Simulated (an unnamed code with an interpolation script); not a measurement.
# What G₀W₀ does to the density of states of CdSe

Cadmoselite (CdSe) in the hexagonal space group P6₃mc, a = 4.300 Å and c = 7.020 Å. r²SCAN levels and G₀W₀ quasiparticle levels, both computed with an electronic-structure code and interpolated to a dense mesh through Wannier functions; each level is drawn as a Gaussian (σ = 0.27 eV), and only the bands next to the gap are shown, the empty ones as far up as the interpolation can be trusted.

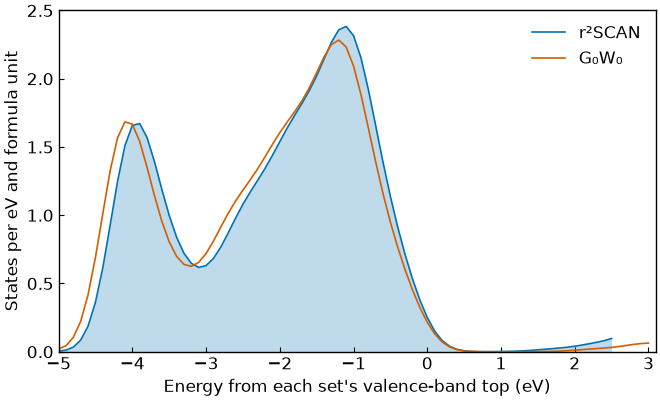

The quasiparticle correction widens the gap from 1.19 to 1.73 eV. The filled bands in the plot are 4.33 eV wide in r²SCAN and 4.46 eV in G₀W₀. With larger bases and denser meshes the G₀W₀ gap would still shift a little. It also depends on the r²SCAN levels that it starts from.

Wall times in the study that this comes from, which may hold more runs than are used here (r2SCAN, CdSe, 4 atoms, k-mesh 6×6×4, cutoff 500 eV), all on 1 × NVIDIA H100 80GB HBM3 (shared by up to 6 runs) with 3 threads of AMD EPYC 7R13 (Zen 3), shared host:

| run | empty bands | screening cutoff | frequencies | wall time |
| --- | --- | --- | --- | --- |
| SCF and Wannier overlaps | – | – | – | 48 s |
| G0W0 | 516 | 160 eV | contour deformation | 2.8 min |
